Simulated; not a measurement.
# AlH₃F (doublet): one geometry, many settings at distance Al1–H4 along a hydrogen transfer = 1.906 Å

Aim: run AlH₃F (doublet) at one geometry under a spread of methods and options, and see what each costs and gives.

Program: an electronic-structure code, Gaussian basis. Level of theory: the settings change from run to run. These are calculated values, not measurements.

19 further runs of the same task are left out: 9 for a known fault of the program, 8 that didn't finish, 2 set aside as unsound or not needed.

### Step 1. The system

The geometry derives from fragments relaxed apart (PBE0/def2-TZVP) and kept rigid, so it is no stationary point. A hydrogen atom is moved between rigid fragments.

5 atoms, charge 0, spin multiplicity 2.

Atoms are counted from 1 here; the program's logs count them from 0.

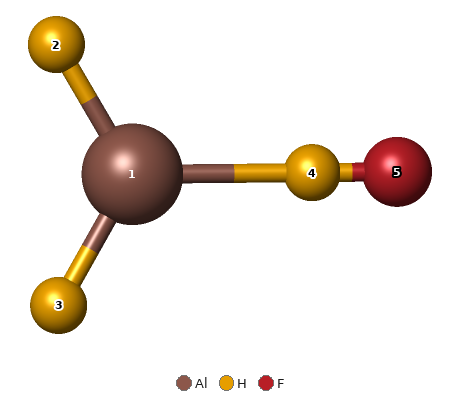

The geometry (aluminium brown, hydrogen amber, fluorine red); atoms are numbered from 1 in the order of the file.

Geometry (Å):

```xyz
5
charge 0, multiplicity 2
Al   -1.0945    0.0000    0.0000
H    -1.8874    1.3734    0.0000
H    -1.8874   -1.3734    0.0000
H     0.8115    0.0000    0.0000
F     1.7115    0.0000    0.0000
```

### Step 2. CCSD(T) on ROHF/cc-pVDZ

in.yaml

```yaml
crystal:
  periodic: [false, false, false]
  atoms:
    - {symbol: Al, position_ang: [-1.094451, 0.000000, 0.000000]}
    - {symbol: H, position_ang: [-1.887375, 1.373384, 0.000000]}
    - {symbol: H, position_ang: [-1.887375, -1.373384, 0.000000]}
    - {symbol: H, position_ang: [0.811549, 0.000000, 0.000000]}
    - {symbol: F, position_ang: [1.711549, 0.000000, 0.000000]}
basis:
  gaussian: {orbitals: cc-pVDZ}
magnetization: {spin_polarized: false, initial_magnetization: 1}
correlation: {method: ccsd_t, electrons: outside_noble_gas, diis_vectors: 1}
accuracy: high
```

Started as:

```sh
$ dft run in.yaml --threads 1 --pin off --events-out ev --progress --plain --max-ram 2393MiB
```

What it wrote:

```text
Functional definition: HF
  name "HF"
  cite "Fock, Z. Phys. 61, 126 (1930) doi:10.1007/BF01340294"
  parent pbe
  exchange = exact_x
  correlation = 0
935 factors; integrals over basis functions are off by at most 3.2e-8 eV
mean field evaluation 1: about -9332.4139 eV, gradient 2.4e1 eV
mean field evaluation 2: about -9332.4377 eV, gradient 2.4e1 eV
mean field evaluation 4: about -9334.0076 eV, gradient 1.6e0 eV
mean field evaluation 8: about -9334.0360 eV, gradient 7.1e-2 eV
mean field evaluation 16: about -9334.0360 eV, gradient 1.8e-8 eV
mean field evaluation 32: about -9331.6508 eV, gradient 3.1e-3 eV
mean field -9334.03600892 eV, -343.0194964908 hartree, gradient 1.8e-8 eV, S^2 0.750000; 1 other end points of the search recorded, 0 dependent functions left out
determinant -9334.03600892 eV, -343.0194964908 hartree, with singles and doubles -9341.91172990 eV, -343.3089238985 hartree
determinant -9331.65078679 eV, -342.9318411944 hartree, with singles and doubles -9339.87167957 eV, -343.2339534320 hartree
6 core orbitals not correlated: weight in the atoms' cores, before any rotation towards them, 1.000 or more for the frozen orbitals, at most 0.000 for the correlated occupied ones
reference -9334.03600892 eV, -343.0194964908 hartree; 7, 6 occupied and 34, 35 virtual orbitals, 935 factors
second order -7.19738988 eV of doubles, -0.02641585 eV of singles
cycle   1  -7.87608631 eV  change   -3.7e-4 eV  update   7.2e-4
cycle   2  -7.87600182 eV  change    8.4e-5 eV  update   4.5e-4
cycle   3  -7.87600348 eV  change   -1.7e-6 eV  update   2.8e-4
cycle   4  -7.87601400 eV  change   -1.1e-5 eV  update   1.8e-4
cycle   5  -7.87604904 eV  change   -3.5e-5 eV  update   1.2e-4
cycle   6  -7.87607147 eV  change   -2.2e-5 eV  update   8.0e-5
cycle   7  -7.87609583 eV  change   -2.4e-5 eV  update   5.2e-5
cycle   8  -7.87610428 eV  change   -8.4e-6 eV  update   3.4e-5
cycle   9  -7.87611407 eV  change   -9.8e-6 eV  update   2.3e-5
cycle  10  -7.87612038 eV  change   -6.3e-6 eV  update   1.5e-5
cycle  11  -7.87612557 eV  change   -5.2e-6 eV  update   1.0e-5
cycle  12  -7.87612763 eV  change   -2.1e-6 eV  update   6.7e-6
cycle  13  -7.87612949 eV  change   -1.9e-6 eV  update   4.5e-6
cycle  14  -7.87613081 eV  change   -1.3e-6 eV  update   3.0e-6
cycle  15  -7.87613185 eV  change   -1.0e-6 eV  update   2.0e-6
cycle  16  -7.87613228 eV  change   -4.3e-7 eV  update   1.3e-6
cycle  17  -7.87613267 eV  change   -3.9e-7 eV  update   9.0e-7
cycle  18  -7.87613292 eV  change   -2.5e-7 eV  update   6.0e-7
cycle  19  -7.87613312 eV  change   -2.0e-7 eV  update   4.0e-7
cycle  20  -7.87613321 eV  change   -8.4e-8 eV  update   2.6e-7
cycle  21  -7.87613328 eV  change   -7.4e-8 eV  update   1.8e-7
cycle  22  -7.87613335 eV  change   -7.2e-8 eV  update   1.2e-7
cycle  23  -7.87613337 eV  change   -1.3e-8 eV  update   8.0e-8
cycle  24  -7.87613340 eV  change   -3.2e-8 eV  update   5.5e-8
cycle  25  -7.87613342 eV  change   -2.3e-8 eV  update   3.7e-8
cycle  26  -7.87613343 eV  change   -1.3e-8 eV  update   2.6e-8
cycle  27  -7.87613342 eV  change    1.5e-8 eV  update   1.9e-8
cycle  28  -7.87613299 eV  change    4.3e-7 eV  update   5.7e-8
cycle  29  -7.87613297 eV  change    1.5e-8 eV  update   2.0e-8
cycle  30  -7.87613296 eV  change    1.2e-8 eV  update   8.5e-9
cycle  31  -7.87613297 eV  change   -6.4e-9 eV  update   4.6e-9
cycle  32  -7.87613297 eV  change   4.3e-11 eV  update   2.5e-9
cycle  33  -7.87613297 eV  change   -1.5e-9 eV  update   1.6e-9
cycle  34  -7.87613297 eV  change  -2.5e-10 eV  update   1.0e-9
perturbative correction -0.10215800 eV, -0.0037542374 hartree
Total energy: -9342.01429989 eV, -343.3126932762 hartree
```

It took 5 s on 1 thread of Arm Neoverse V1, shared host.

From the report: correlation -7.9783 eV; T1 0.016; largest double amplitude 0.04.

### Step 3. MP2 on ROHF/cc-pVDZ

in.yaml, as its differences from that of step 2:

```diff
@@ -11,3 +11,3 @@
 magnetization: {spin_polarized: false, initial_magnetization: 1}
-correlation: {method: ccsd_t, electrons: outside_noble_gas, diis_vectors: 1}
-accuracy: high
+correlation: {method: mp2, electrons: valence}
+output: {forces: true}
```

Same command.

What it wrote:

```text
Functional definition: HF
  name "HF"
  cite "Fock, Z. Phys. 61, 126 (1930) doi:10.1007/BF01340294"
  parent pbe
  exchange = exact_x
  correlation = 0
437 factors; integrals over basis functions are off by at most 1.3e-3 eV
mean field evaluation 1: about -9332.4147 eV, gradient 2.4e1 eV
mean field evaluation 2: about -9332.4389 eV, gradient 2.4e1 eV
mean field evaluation 4: about -9334.0069 eV, gradient 1.6e0 eV
mean field evaluation 8: about -9334.0350 eV, gradient 2.8e-1 eV
mean field evaluation 16: about -9334.0360 eV, gradient 1.7e-6 eV
mean field -9334.03595169 eV, -343.0194943878 hartree, gradient 1.7e-6 eV, S^2 0.750000; 0 other end points of the search recorded, 0 dependent functions left out
6 core orbitals not correlated: weight in the atoms' cores, before any rotation towards them, 1.000 or more for the frozen orbitals, at most 0.000 for the correlated occupied ones
reference -9334.03595169 eV, -343.0194943878 hartree; 7, 6 occupied and 34, 35 virtual orbitals, 437 factors
second order -7.19733341 eV of doubles, -0.02641565 eV of singles
the calculation of the forces begins
Total energy: -9341.25970075 eV, -343.2849622695 hartree
Atom 0 at    -1.094451     0.000000     0.000000 Å, force    -1.699958    -0.000000    -0.000000 eV/Å
Atom 1 at    -1.887375     1.373384     0.000000 Å, force    -0.012870     0.104647     0.000000 eV/Å
Atom 2 at    -1.887375    -1.373384     0.000000 Å, force    -0.012870    -0.104647     0.000000 eV/Å
Atom 3 at     0.811549     0.000000     0.000000 Å, force    -1.703742     0.000000     0.000000 eV/Å
Atom 4 at     1.711549     0.000000     0.000000 Å, force     3.429441    -0.000000    -0.000000 eV/Å
Dipole moment:    -0.298892    -0.000000    -0.000000 e Å
```

Wall time 0.97 s (1 thread of Arm Neoverse V1, shared host).

### Step 4. HF/6-31G*

in.yaml, as its differences from that of step 3:

```diff
@@ -9,5 +9,5 @@
 basis:
-  gaussian: {orbitals: cc-pVDZ}
-magnetization: {spin_polarized: false, initial_magnetization: 1}
-correlation: {method: mp2, electrons: valence}
-output: {forces: true}
+  gaussian: {orbitals: "6-31G*"}
+magnetization: {spin_polarized: true, initial_magnetization: 1}
+hamiltonian: {xc: hf}
+output: {forces: true, orbitals: {seedname: orbitals}}
```

Launched as before.

What it wrote:

```text
Functional definition: HF
  name "HF"
  cite "Fock, Z. Phys. 61, 126 (1930) doi:10.1007/BF01340294"
  parent pbe
  exchange = exact_x
  correlation = 0
386 factors; integrals over basis functions are off by at most 5.9e-4 eV
mean field evaluation 1: about -9331.5767 eV, gradient 1.8e1 eV
mean field evaluation 2: about -9331.5895 eV, gradient 1.8e1 eV
mean field evaluation 4: about -9333.1253 eV, gradient 1.7e0 eV
mean field evaluation 8: about -9333.1695 eV, gradient 1.8e-1 eV
mean field -9333.17053008 eV, -342.9876907303 hartree, gradient 1.3e-5 eV, S^2 0.755511; 0 other end points of the search recorded, 0 dependent functions left out
the calculation of the forces begins
reference -9333.17053008 eV, -342.9876907303 hartree; 13, 12 occupied and 27, 28 virtual orbitals, 386 factors
Total energy: -9333.17053008 eV, -342.9876907303 hartree
Atom 0 at    -1.094451     0.000000     0.000000 Å, force    -2.051835    -0.000000    -0.000000 eV/Å
Atom 1 at    -1.887375     1.373384     0.000000 Å, force    -0.015791     0.081369     0.000000 eV/Å
Atom 2 at    -1.887375    -1.373384     0.000000 Å, force    -0.015791    -0.081369     0.000000 eV/Å
Atom 3 at     0.811549     0.000000     0.000000 Å, force    -1.027370     0.000000    -0.000000 eV/Å
Atom 4 at     1.711549     0.000000     0.000000 Å, force     3.110788    -0.000000     0.000000 eV/Å
Dipole moment:    -0.353346     0.000000     0.000000 e Å
```

Wall time 0.39 s (1 thread of Arm Neoverse V1, shared host).

From the report: ⟨S²⟩ of the determinant 0.756 (pure doublet: 0.75).

### Step 5. CCSD on UHF/cc-pVDZ

in.yaml, as its differences from that of step 4:

```diff
@@ -9,5 +9,5 @@
 basis:
-  gaussian: {orbitals: "6-31G*"}
+  gaussian: {orbitals: cc-pVDZ}
 magnetization: {spin_polarized: true, initial_magnetization: 1}
-hamiltonian: {xc: hf}
-output: {forces: true, orbitals: {seedname: orbitals}}
+correlation: {method: ccsd, electrons: outside_noble_gas}
+scf: {lower_state_search: off}
```

The command is unchanged.

What it wrote:

```text
Functional definition: HF
  name "HF"
  cite "Fock, Z. Phys. 61, 126 (1930) doi:10.1007/BF01340294"
  parent pbe
  exchange = exact_x
  correlation = 0
these checks for a lower state are left out or cut short: stability, starts, cluster_reference, orbital_swaps, neighbouring_geometries, increment
437 factors; integrals over basis functions are off by at most 1.3e-3 eV
mean field evaluation 1: about -9332.4367 eV, gradient 1.8e1 eV
mean field evaluation 2: about -9332.4623 eV, gradient 1.8e1 eV
mean field evaluation 4: about -9334.0386 eV, gradient 1.7e0 eV
mean field evaluation 8: about -9334.0839 eV, gradient 1.8e-1 eV
mean field evaluation 16: about -9334.0849 eV, gradient 5.1e-6 eV
mean field -9334.08493340 eV, -343.0212944325 hartree, gradient 5.1e-6 eV, S^2 0.755980; 0 other end points of the search recorded, 0 dependent functions left out
6 core orbitals not correlated: weight in the atoms' cores, before any rotation towards them, 1.000 or more for the frozen orbitals, at most 0.000 for the correlated occupied ones
reference -9334.08493340 eV, -343.0212944325 hartree; 7, 6 occupied and 34, 35 virtual orbitals, 437 factors
second order -7.17429465 eV of doubles, -0.00000000 eV of singles
cycle   1  -7.55874528 eV  change   -3.8e-1 eV  update   6.4e-2
cycle   2  -7.78107495 eV  change   -2.2e-1 eV  update   2.3e-2
cycle   3  -7.83105053 eV  change   -5.0e-2 eV  update   1.2e-2
cycle   4  -7.82842309 eV  change    2.6e-3 eV  update   4.3e-3
cycle   5  -7.82798244 eV  change    4.4e-4 eV  update   1.6e-3
cycle   6  -7.82837460 eV  change   -3.9e-4 eV  update   6.9e-4
cycle   7  -7.82833853 eV  change    3.6e-5 eV  update   3.0e-4
cycle   8  -7.82833713 eV  change    1.4e-6 eV  update   1.1e-4
cycle   9  -7.82838496 eV  change   -4.8e-5 eV  update   4.1e-5
cycle  10  -7.82839164 eV  change   -6.7e-6 eV  update   1.5e-5
Total energy: -9341.91332505 eV, -343.3089825192 hartree
Checks for a lower state left out: stability, starts, cluster_reference, orbital_swaps, neighbouring_geometries, increment
```

Wall time 1.1 s (1 thread of Arm Neoverse V1, shared host).

From the report: ⟨S²⟩ of the determinant 0.756 (pure doublet: 0.75); correlation -7.8284 eV; T1 0.012; largest double amplitude 0.04.

### Step 6. HF/6-31G

in.yaml, as its differences from that of step 5:

```diff
@@ -9,5 +9,5 @@
 basis:
-  gaussian: {orbitals: cc-pVDZ}
+  gaussian: {orbitals: 6-31G}
 magnetization: {spin_polarized: true, initial_magnetization: 1}
-correlation: {method: ccsd, electrons: outside_noble_gas}
-scf: {lower_state_search: off}
+hamiltonian: {xc: hf}
+output: {forces: true, orbitals: {seedname: orbitals}}
```

Same command.

What it wrote:

```text
Functional definition: HF
  name "HF"
  cite "Fock, Z. Phys. 61, 126 (1930) doi:10.1007/BF01340294"
  parent pbe
  exchange = exact_x
  correlation = 0
309 factors; integrals over basis functions are off by at most 2.1e-4 eV
mean field evaluation 1: about -9330.5092 eV, gradient 1.7e1 eV
mean field evaluation 2: about -9330.5136 eV, gradient 1.7e1 eV
mean field evaluation 4: about -9331.9923 eV, gradient 1.5e0 eV
mean field evaluation 8: about -9332.0300 eV, gradient 1.2e-3 eV
mean field -9332.03001524 eV, -342.9457775828 hartree, gradient 1.4e-5 eV, S^2 0.754366; 0 other end points of the search recorded, 0 dependent functions left out
the calculation of the forces begins
reference -9332.03001524 eV, -342.9457775828 hartree; 13, 12 occupied and 15, 16 virtual orbitals, 309 factors
Total energy: -9332.03001524 eV, -342.9457775828 hartree
Atom 0 at    -1.094451     0.000000     0.000000 Å, force    -1.845183     0.000000     0.000000 eV/Å
Atom 1 at    -1.887375     1.373384     0.000000 Å, force    -0.131949     0.291754     0.000000 eV/Å
Atom 2 at    -1.887375    -1.373384     0.000000 Å, force    -0.131949    -0.291754     0.000000 eV/Å
Atom 3 at     0.811549     0.000000     0.000000 Å, force    -1.470512    -0.000000     0.000000 eV/Å
Atom 4 at     1.711549     0.000000     0.000000 Å, force     3.579593     0.000000    -0.000000 eV/Å
Dipole moment:    -0.404360     0.000000    -0.000000 e Å
```

Run time: 0.36 s. Hardware: 1 thread of Arm Neoverse V1, shared host.

From the report: ⟨S²⟩ of the determinant 0.754 (pure doublet: 0.75).

### Step 7. BCCD/cc-pVDZ

in.yaml, as its differences from that of step 6:

```diff
@@ -9,5 +9,6 @@
 basis:
-  gaussian: {orbitals: 6-31G}
+  gaussian: {orbitals: cc-pVDZ, point_charges: [{charge: 1.00, position_ang: [4.735, -0.088, -0.228]}]}
 magnetization: {spin_polarized: true, initial_magnetization: 1}
-hamiltonian: {xc: hf}
-output: {forces: true, orbitals: {seedname: orbitals}}
+hamiltonian: {xc: {name: B3LYP}}
+correlation: {method: bccd, electrons: outside_noble_gas, diis_vectors: 12}
+output: {forces: true}
```

Same command.

What it wrote:

```text
Functional definition: B3LYP
  name "B3LYP"
  cite "Stephens, Devlin, Chabalowski & Frisch, J. Phys. Chem. 98, 11623 (1994) doi:10.1021/j100096a001"
  cite "Becke, Phys. Rev. A 38, 3098 (1988) doi:10.1103/PhysRevA.38.3098"
  cite "Lee, Yang & Parr, Phys. Rev. B 37, 785 (1988) doi:10.1103/PhysRevB.37.785"
  cite "Vosko, Wilk & Nusair, Can. J. Phys. 58, 1200 (1980) doi:10.1139/p80-159"
  parameter a0 = 0.2
  parameter ax = 0.72
  parameter ac = 0.81
  exchange = (1 - a0 - ax)*slater_x + ax*b88_x + a0*exact_x
  correlation = (1 - ac)*vwn_rpa_c + ac*lyp_c
437 factors; integrals over basis functions are off by at most 1.4e-3 eV
mean field evaluation 1: about -9359.4093 eV, gradient 2.4e1 eV
mean field evaluation 2: about -9359.4507 eV, gradient 2.4e1 eV
mean field evaluation 4: about -9361.3665 eV, gradient 1.3e0 eV
mean field evaluation 8: about -9361.3840 eV, gradient 1.3e-2 eV
mean field evaluation 16: about -9361.3840 eV, gradient 5.1e-6 eV
mean field -9361.38400788 eV, -344.0245169158 hartree, gradient 5.1e-6 eV, S^2 0.752045; 0 other end points of the search recorded, 0 dependent functions left out
6 core orbitals not correlated: weight in the atoms' cores, before any rotation towards them, 1.000 or more for the frozen orbitals, at most 0.000 for the correlated occupied ones
reference -9334.29303411 eV, -343.0289419924 hartree; 7, 6 occupied and 34, 35 virtual orbitals, 437 factors
second order -7.36097052 eV of doubles, -0.19219116 eV of singles
cycle   1  -7.81627953 eV  change   -2.6e-1 eV  update   6.0e-2
cycle   2  -7.99455049 eV  change   -1.8e-1 eV  update   2.2e-2
cycle   3  -8.05343957 eV  change   -5.9e-2 eV  update   8.9e-3
cycle   4  -8.05386701 eV  change   -4.3e-4 eV  update   2.5e-3
cycle   5  -8.05387535 eV  change   -8.3e-6 eV  update   9.7e-4
cycle   6  -8.05388383 eV  change   -8.5e-6 eV  update   3.0e-4
cycle   7  -8.05383232 eV  change    5.2e-5 eV  update   1.2e-4
cycle   8  -8.05382748 eV  change    4.8e-6 eV  update   4.3e-5
cycle   9  -8.05384179 eV  change   -1.4e-5 eV  update   1.8e-5
cycle  10  -8.05384676 eV  change   -5.0e-6 eV  update   6.6e-6
cycle  11  -8.05384667 eV  change    8.6e-8 eV  update   2.6e-6
cycle  12  -8.05384674 eV  change   -7.2e-8 eV  update   1.1e-6
the calculation of the forces begins
Total energy: -9342.34688085 eV, -343.3249154010 hartree
Atom 0 at    -1.094451     0.000000     0.000000 Å, force    -2.135870     0.004211     0.004663 eV/Å
Atom 1 at    -1.887375     1.373384     0.000000 Å, force     0.104536     0.160233     0.000319 eV/Å
Atom 2 at    -1.887375    -1.373384     0.000000 Å, force     0.103807    -0.162984     0.000241 eV/Å
Atom 3 at     0.811549     0.000000     0.000000 Å, force    -2.234871     0.000939    -0.001873 eV/Å
Atom 4 at     1.711549     0.000000     0.000000 Å, force     4.475946    -0.012768    -0.031430 eV/Å
Dipole moment:    -0.527585     0.002409     0.006149 e Å
```

Run time: 7.5 s. Hardware: 1 thread of Arm Neoverse V1, shared host.

From the report: ⟨S²⟩ of the determinant 0.752 (pure doublet: 0.75); correlation -8.0538 eV; largest double amplitude 0.04.

### Step 8. CCSD on ROHF/cc-pVDZ

in.yaml

```yaml
crystal:
  periodic: [false, false, false]
  atoms:
    - {symbol: Al, position_ang: [-1.094451, 0.000000, 0.000000]}
    - {symbol: H, position_ang: [-1.887375, 1.373384, 0.000000]}
    - {symbol: H, position_ang: [-1.887375, -1.373384, 0.000000]}
    - {symbol: H, position_ang: [0.811549, 0.000000, 0.000000]}
    - {symbol: F, position_ang: [1.711549, 0.000000, 0.000000]}
basis:
  gaussian: {orbitals: cc-pVDZ}
magnetization: {spin_polarized: false, initial_magnetization: 1}
correlation: {method: ccsd, electrons: all}
output: {forces: true}
```

The command is unchanged.

What it wrote:

```text
Functional definition: HF
  name "HF"
  cite "Fock, Z. Phys. 61, 126 (1930) doi:10.1007/BF01340294"
  parent pbe
  exchange = exact_x
  correlation = 0
437 factors; integrals over basis functions are off by at most 1.3e-3 eV
mean field evaluation 1: about -9332.4147 eV, gradient 2.4e1 eV
mean field evaluation 2: about -9332.4389 eV, gradient 2.4e1 eV
mean field evaluation 4: about -9334.0069 eV, gradient 1.6e0 eV
mean field evaluation 8: about -9334.0350 eV, gradient 2.8e-1 eV
mean field evaluation 16: about -9332.4147 eV, gradient 2.4e1 eV
mean field evaluation 32: about -9331.6507 eV, gradient 2.8e-3 eV
mean field -9334.03595169 eV, -343.0194943878 hartree, gradient 1.7e-6 eV, S^2 0.750000; 1 other end points of the search recorded, 0 dependent functions left out
determinant -9334.03595169 eV, -343.0194943878 hartree, with singles and doubles -9342.09994868 eV, -343.3158408111 hartree
determinant -9331.65069553 eV, -342.9318378407 hartree, with singles and doubles -9340.05914701 eV, -343.2408427333 hartree
reference -9334.03595169 eV, -343.0194943878 hartree; 13, 12 occupied and 34, 35 virtual orbitals, 437 factors
second order -7.39517080 eV of doubles, -0.02676483 eV of singles
cycle   1  -8.06438015 eV  change   -3.8e-4 eV  update   7.2e-4
cycle   2  -8.06429462 eV  change    8.6e-5 eV  update   4.5e-4
cycle   3  -8.06425041 eV  change    4.4e-5 eV  update   2.8e-4
cycle   4  -8.06431595 eV  change   -6.6e-5 eV  update   6.4e-5
cycle   5  -8.06439656 eV  change   -8.1e-5 eV  update   2.8e-5
cycle   6  -8.06442863 eV  change   -3.2e-5 eV  update   7.4e-6
cycle   7  -8.06443063 eV  change   -2.0e-6 eV  update   3.1e-6
cycle   8  -8.06442705 eV  change    3.6e-6 eV  update   1.2e-6
cycle   9  -8.06442657 eV  change    4.8e-7 eV  update   4.6e-7
the calculation of the forces begins
Total energy: -9342.10037826 eV, -343.3158565980 hartree
Atom 0 at    -1.094451     0.000000     0.000000 Å, force    -1.633042    -0.000000    -0.000000 eV/Å
Atom 1 at    -1.887375     1.373384     0.000000 Å, force    -0.052820     0.165871     0.000000 eV/Å
Atom 2 at    -1.887375    -1.373384     0.000000 Å, force    -0.052820    -0.165871     0.000000 eV/Å
Atom 3 at     0.811549     0.000000     0.000000 Å, force    -1.523275     0.000000     0.000000 eV/Å
Atom 4 at     1.711549     0.000000     0.000000 Å, force     3.261957    -0.000000    -0.000000 eV/Å
Dipole moment:    -0.305831    -0.000000     0.000000 e Å
```

Run time: 13 s. Hardware: 1 thread of Arm Neoverse V1, shared host.

From the report: correlation -8.0644 eV; T1 0.011; largest double amplitude 0.04.

### Step 9. All runs side by side

Where basis and cores are those of an earlier UCCSDT(Q)/cc-pVDZ run (-9342.0430 eV), and the state is the same kind, the miss against it is given.

| level | correlated | functions | energy (eV) | from UCCSDT(Q) (meV) | time |
| --- | --- | --- | --- | --- | --- |
| CCSD(T) on ROHF/cc-pVDZ | outside noble gas | 47 | -9342.0143 | 28.7 | 5 s |
| MP2 on ROHF/cc-pVDZ | valence | 47 | -9341.2597 | 783.3 | 0.97 s |
| HF/6-31G* |  | 40 | -9333.1705 |  | 0.39 s |
| CCSD on UHF/cc-pVDZ | outside noble gas | 47 | -9341.9133 | 129.7 | 1.1 s |
| HF/6-31G |  | 28 | -9332.0300 |  | 0.36 s |
| BCCD/cc-pVDZ (beside a point charge, on B3LYP orbitals) | outside noble gas | 47 | -9342.3469 |  | 7.5 s |
| CCSD on ROHF/cc-pVDZ | all | 47 | -9342.1004 |  | 13 s |

### Step 10. What came out

```
quantity                       value
    runs                           7
quickest            HF/6-31G, 0.36 s
 slowest  CCSD on ROHF/cc-pVDZ, 13 s
```

**Reading.** Total energies in different bases, with other cores or another treatment of relativity can't be set against each other. CCSD on ROHF/cc-pVDZ took 35 times as long as HF/6-31G; the jobs differ in more than the method. Among the correlated runs with a miss given, it spans +29 to +783 meV.
